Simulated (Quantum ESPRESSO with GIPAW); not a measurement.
# Sb₂O₃: what parts the ¹⁷O shieldings of O(2) and O(1)

Sb₂O₃ (space group Pmmn, No. 59). Shieldings were computed by the GIPAW method with PBEsol in Quantum ESPRESSO, after the atoms had been relaxed in the given cell. The method adds up four parts: the currents of the core electrons, of the valence electrons as smooth waves, and two corrections for what these waves miss close to the nucleus, one diamagnetic and one paramagnetic.

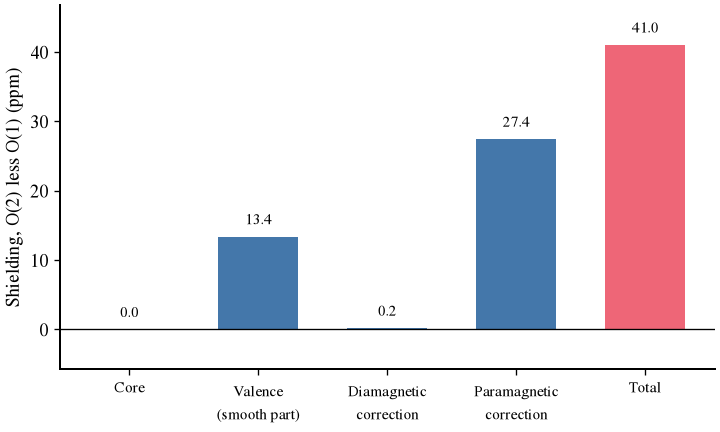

```
site        neighbours   core  valence  diamagnetic corr. paramagnetic corr. shielding (ppm)
O(1)  two Sb at 2.07 Å  270.5    −31.3               16.8              −353.4            −97.4
O(2)  two Sb at 2.00 Å  270.5    −17.9               17.0              −326.0            −56.3
```

O(2) is shielded by 41.0 ppm more than O(1). Most of this, 27.4 ppm, comes from the paramagnetic correction. The core part is that of the free atom and so the same on both. Paramagnetic currents need empty states that the field can mix in, so they answer to bonding far more than diamagnetic ones do. No spin–orbit coupling is included, which matters for Sb and for light atoms bound to it. The run says nothing on whether this crystal structure is the stable one.

Measured cost of this study's runs, whether or not they are used above (PBEsol, Sb2O3, 10 atoms, k-mesh 10×3×9, cutoff 55 Ry), all on 4 MPI ranks of Arm Neoverse V2, shared host:

| program | run | wall time |
| --- | --- | --- |
| Quantum ESPRESSO's pw.x | SCF | 8.5 min |
| Quantum ESPRESSO's gipaw.x | NMR shieldings | 43 min |

Each time is that of one step. Some steps read the files of earlier runs, which need not all be listed here.

[This study's Quantum ESPRESSO runs used a patched development version (8.0dev).]
